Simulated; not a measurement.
Below: the site moment of GdSi2Au2, space group I4/mmm.

Computed with an electronic-structure code: PBEsol with U = 6 eV on Gd f; plane-wave spin-polarised DFT, collinear, default PAW files, self-consistent single point. Run with cutoff 420 eV, 14×14×7 k-mesh, Fermi-Dirac occupations, smearing width 0.1 eV, search for lower states off, initial order antiferro q=(0,0,1/2) +-, supercell matrix ([1, 0, 0], [0, 1, 0], [0, 0, 2]), start orbitals atoms, PAW set soft 2, starting moments 7 -7 0 0 0 0 0 0 0 0 μB. The program's warnings: filled band counts differ across k points. Functional: PBEsol with U = 6 eV on Gd f. The state is antiferromagnetic and need not be the lowest. The cell is a database entry; whether it is the phase that this substance takes at low temperature was not checked, so the results belong to this structure alone. The program's own search for lower states was off in the run that this rests on. The 4f shell is half filled, so it carries no orbital moment to first order.

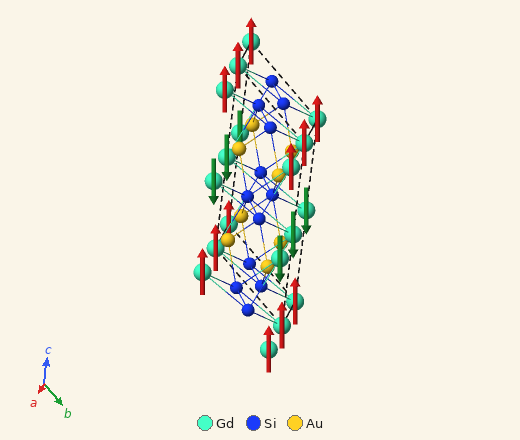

Site moment as arrows, the longest 7.10 μB. Up and down stand for the sign. Arrows give size and sign along the axis of quantisation, drawn up and down the page. The two directions have two colours. Bonds to atoms that aren't drawn are left out. 2×1×1 cells are drawn. Some periodic images of atoms are drawn too.

Question: What are the main numbers here, and why do they look so?

By Hund's rule a half-filled 4f shell holds seven parallel spins, so Gd carries about 7 μB. Opposed moments of equal size cancel, so the cell has no net moment. Symmetry leaves 3 kinds of site among the 10 atoms, and equivalent atoms carry values of equal size. Of the site moment by atom, the largest in size is 7.10 μB, on Gd1.

Site moment by atom:

| atom | site moment (μB) |
| --- | --- |
| Gd1 | 7.10 |
| Gd2 | -7.10 |
| Si3 | 0.00 |
| Si4 | 0.00 |
| Si5 | 0.00 |
| Si6 | 0.00 |
| Au7 | 0.00 |
| Au8 | 0.00 |
| Au9 | 0.00 |
| Au10 | 0.00 |

Measured cost: 2.1 min on 4 threads of Arm Neoverse V2, shared host (SCF, PBEsol+U, spin-polarised, GdSi2Au2, 10 atoms, k-mesh 14×14×7, cutoff 420 eV).

[Hosts, paths, dates, database ids (printed as entryN), source tags and the programs' standing remarks are cut or masked in the printed files.]

[Where a cell is said to come from a database of computed structures, the database is the Materials Project.]
